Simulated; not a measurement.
# Zn_C (0) in a 128-atom cell of C (Fd-3m), part 2 of 2

One charge state (0) of a substitutional impurity in C (Fd-3m), run in a cell of 128 host atoms with 1 C taken out and 1 Zn put in.

Plane-wave PAW DFT, PBEsol; relaxation and single points of a defect supercell.

So far: Starting point; Relaxation, PBEsol.

## Step 3: Single point on the relaxed structure

Level of this step: plane-wave PAW DFT, PBEsol; single point of a neutral defect supercell on the structure relaxed with PBEsol; PAW set soft_1.

Defect states can disperse in a cell of this size, so the energy is taken again at a 2×2×2 shifted mesh, on the relaxed structure. This run also reports how far each state near the gap is spread.

The sampling is now a 2×2×2 shifted mesh.

q0.point/input.yaml reads:

```yaml
crystal:
  checkpoint: "../q0.relax.run"
  host: checkpoint
basis:
  ecutwfc: 420
  xc_grid: 2
hamiltonian:
  xc: pbesol
  pseudopotentials: { kind: paw, paw: { folder: soft_1 }, xc_functional: pbe }
kpoints:
  mp_grid: { grid: [2, 2, 2], shift: [0.5, 0.5, 0.5] }
scf:
  occupations: { method: fermi_dirac, width: 0.01 }
  max_iter: 80
output:
  forces: true
  eigenvalues: true
  charged_corrections:
    epsilon: 5.87
    static_epsilon: 5.87
    defect_position: [0.5, 0.5, 0.5]
  eigenstates: { localisation: true }
  populations: true
  band_densities: [{ bands: [v1, v1] }, { bands: [c1, c1] }]
  write_density: true
  write_potential: true
  volumetric_format: npy
checkpoint:
  read: "../q0.relax.run"
  write: "../q0.point.run"
  compress: false
  write_wavefunctions: false
  write_every: 100000
```

The run is started by

```
> dft run input.yaml --threads 4 --pin off --max-ram 15073MiB --backend cpu --events-out ev --progress --plain --runs-dir out
```

Numbers of over 12 decimals in the logs are rounded to 6 here.

Log:

```text
[...]
crystal.checkpoint: the structure is that of <dir>, a `relax` run, at its step 9: its result, under pbesol at a charge of 0 e; 128 atoms read, 0 with a starting moment; crystal.structure_sha256 for this input is
[...]
Crystal: 128 atoms, lattice volume = 718.100 Å³
Basis set: ecut = 420 eV, 14163 PW (Γ), exchange–correlation on 144×144×144 points (8 copies of the dense FFT grid, shifted against one another)
Bands: 388, of which v1, the nominal top of the filled ones, is band 260 counted from 1 (259 counted from 0)
Symmetry: 1 space group operations
[...]
k-points: 4 of 8 (time reversal used)
[...]
Stability of the state it starts from, as read at its close in the unpolarized treatment: not read negative (Ritz values of 1 − χ₀K, real part plus size of imaginary part, from 1.3 to 12, by its mixing steps under no symmetry)
[...]
iter 1 solved again at ethr=1.08e-4 eV; its pass at ethr=3.10e-3 eV (dr2=5.61e-1 eV) is discarded
[...]
SCF iter   9: F=-34597.944814 eV  HF=-34597.944814 eV  |F-HF|=4.86e-9  |Δ(HF+E_count)|=   3.48e-8  Δρ=9.79e-7  dr2=8.45e-9  ethr=1.92e-11  ⟨swp⟩=15.5  Hψ=12001  notcnv=0
SCF 1 converged in 9 iterations: F = -34597.944814 eV  dr2 = 8.45e-9
[...]
SCF converged after 9 iterations
Free energy (F): -34597.944814 eV
[...]
Internal energy: -34597.938592 eV  (E = F + TS)
E sigma→0 (E₀):  -34597.941703 eV
Entropy (-TS):   -0.006222 eV (-0.049 meV/atom)
Fermi energy:    14.520818 eV
[...]
--- Forces (eV/Å), atoms counted from 1 ---
  atom   1  C      0.03502181     0.03665311     0.03499269
  atom   2  C     -0.03800226    -0.02449694    -0.03859977
  [... 51 atoms left out ...]
  atom  54  C      0.11834565    -0.32726218     0.19367321
  [... 6 atoms left out ...]
  atom  61  C      0.01918976     0.02389429    -0.20061189
  [... 16 atoms left out ...]
  atom  78  C      0.32956267     0.11767467     0.35052226
  atom  79  C     -0.20013713     0.18778328    -0.11191235
  [... 4 atoms left out ...]
  atom  84  C      0.18043854    -0.32033562     0.13251294
  atom  85  Zn    -0.21287391     0.15186841    -0.24389367
  atom  86  C      0.08562030     0.17356930     0.10266944
  [... 4 atoms left out ...]
  atom  91  C     -0.18853754     0.03105352     0.00946749
  [... 17 atoms left out ...]
  atom 109  C     -0.11217456     0.19011647    -0.21193656
  [... 7 atoms left out ...]
  atom 117  C     -0.11220320    -0.02658888    -0.04844880
  [... 11 atoms left out ...]
  max |Σ_I F_I| component: 4.57e-5 eV/Å
--- Band table (eV) ---
[...]
[... further k-points left out ...]
--- Löwdin populations: 128 sites ---
  site symbol       q [e]
     0      C      3.9872
     1      C      3.9869
  [... 51 atoms left out ...]
    53      C      4.3271
  [... 6 atoms left out ...]
    60      C      3.9938
  [... 16 atoms left out ...]
    77      C      4.2970
    78      C      3.9941
  [... 4 atoms left out ...]
    83      C      4.3293
    84     Zn     10.4135
    85      C      4.3646
  [... 4 atoms left out ...]
    90      C      3.9937
  [... 17 atoms left out ...]
   108      C      3.9942
  [... 7 atoms left out ...]
   116      C      3.9907
  [... 11 atoms left out ...]
  spilling = 0.003686 (of n_electrons = 520.000000)
--- Band densities, each state counted as filled ---
  window                                       electrons  max residual (eV)  cut levels
  bands: [v1, v1]                               2.000000             2.4e-9           0
  bands: [c1, c1]                               2.000000             2.5e-4           0
```

Elapsed: 2.2 min, on 4 threads of Arm Neoverse V1, shared host; peak memory 5.1 GiB; 8.5 min of CPU time.

Under PBEsol at a 2×2×2 shifted mesh the largest force component on this structure is 0.35 eV/Å, so it isn't at rest in these settings.

From eigenstates.tsv, first k-point; energies on the run's zero. The participation number counts the atoms that a state is spread over, of 128; bands count from 0.

| spin | band | energy (eV) | occupation | participation | largest share on | share |
| --- | --- | --- | --- | --- | --- | --- |
| both | 254 | 12.325 | 2.00 | 112.1 | C106 | 0.01 |
| both | 255 | 12.729 | 2.00 | 111.5 | C86 | 0.02 |
| both | 256 | 13.171 | 2.00 | 106.4 | C78 | 0.03 |
| both | 257 | 13.175 | 2.00 | 104.2 | C54 | 0.03 |
| both | 258 | 14.308 | 2.00 | 9.2 | C86 | 0.27 |
| both | 259 | 14.513 | 1.37 | 11.2 | C84 | 0.18 |
| both | 260 | 14.806 | 0.00 | 12.9 | C78 | 0.19 |
| both | 261 | 18.148 | 0.00 | 116.6 | C77 | 0.01 |
| both | 262 | 18.191 | 0.00 | 117.3 | C120 | 0.01 |
| both | 263 | 18.215 | 0.00 | 115.8 | C43 | 0.02 |
| both | 264 | 18.239 | 0.00 | 116.9 | C95 | 0.01 |

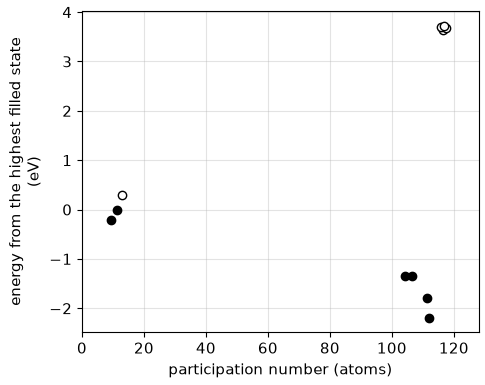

States next to the filling edge at the first k-point: energy against spread. Filled marks are occupied, open marks empty.

Löwdin populations of the atoms near the centre, and their excess over far atoms of the same element, which can also hold differences between inequivalent host sites (the log counts sites from 0):

```csv
atom,distance from the centre (Å),electrons,excess
Zn85,0.02,10.413,-
C86,1.79,4.365,0.378
C78,1.79,4.297,0.310
C84,1.79,4.329,0.342
C54,1.79,4.327,0.340
C109,2.52,3.994,0.007
C79,2.52,3.994,0.007
C91,2.53,3.994,0.007
```

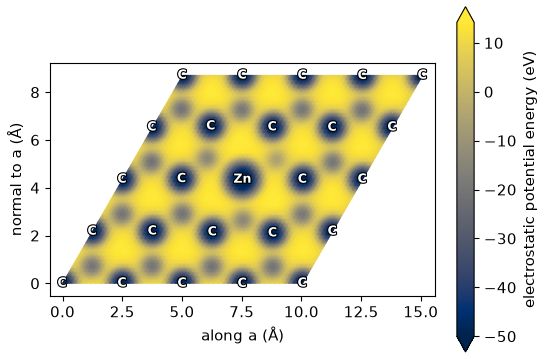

Electrostatic potential energy in the ac plane at fractional y = 0.500, through the centre, with atoms of C and Zn within 0.45 Å of it. With pseudopotentials it is smooth inside the atoms' cores, unlike the true potential.

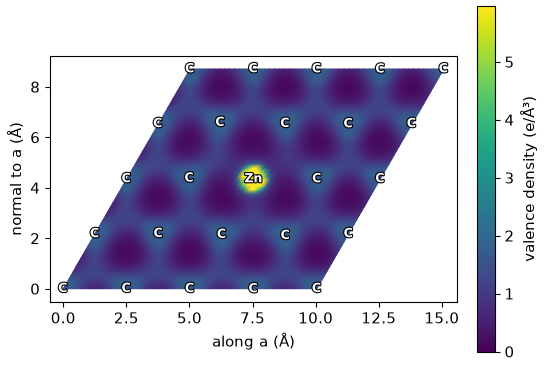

Valence density in the ac plane at fractional y = 0.500, through the centre, with atoms of C and Zn within 0.45 Å of it. It is the smooth field of the valence electrons, not physical close to the nuclei.

## Step 4: Outcome

| Property | Result |
| --- | --- |
| charge | 0 |
| total moment | none, the run has no spin polarisation |
| energy over the lowest state of this charge, uncorrected | 0.05 eV |
| energy gained in the first finished relaxation of this state as set up | 15.41 eV, from the randomly displaced start |
| largest displacement from the ideal sites | 0.26 Å |
| neighbours of Zn85 | C 1.78, C 1.79, C 1.79, C 1.81, C 2.52, C 2.52, C 2.53, C 2.53, C 2.53, C 2.54, C 2.54, C 2.54, C 2.57 Å |
| move of Zn85 off its site | 0.02 Å |
| states at the filling edge | filled in part |

In words: At charge 0 the cell relaxes by 15.41 eV from its start (a figure that depends in part on that start) in its first finished relaxation; after the last one (PBEsol) atoms stand up to 0.26 Å from the ideal sites. place-levels (PBEsol) holds charge 0 at 2 μB (lowest) and 0 μB (0.05 eV over the lowest), and puts (+1/0) at 0.39 eV and (0/−1) at 1.49 eV above the valence top, with a gap of 4.02 eV. Another run of this charge, with another spin or start, lies 0.05 eV lower under PBEsol at a 2×2×2 shifted mesh, a margin that sampling or further relaxation can turn. The energy fell by 15.405 eV from the randomly displaced start; against the sites as typed, C78 ends farthest off, by 0.26 Å, once the mean shift is taken out. Under PBEsol at a 2×2×2 shifted mesh, some levels at the filling edge are filled in part, under a smearing of 0.01 eV. Keep in mind: PBEsol makes the gap too small and tends to spread out bound carriers; force components of up to 0.35 eV/Å remain in a run at the final settings.

[Logs are printed without paths, hosts, clocks, repeated set-up lines and the standing remarks that a program may print on its own settings, such as how far it seeks lower states.]

[Hosts, paths, dates, database ids (printed as entryN), source tags and the programs' standing remarks are cut or masked in the printed files.]

[A defect's name tells the site on which it was built; relaxed atoms can leave that site.]

[For some hosts the program warned that the k-mesh of the response run may be too coarse for force constants and the static dielectric constant; such warnings are not shown here.]
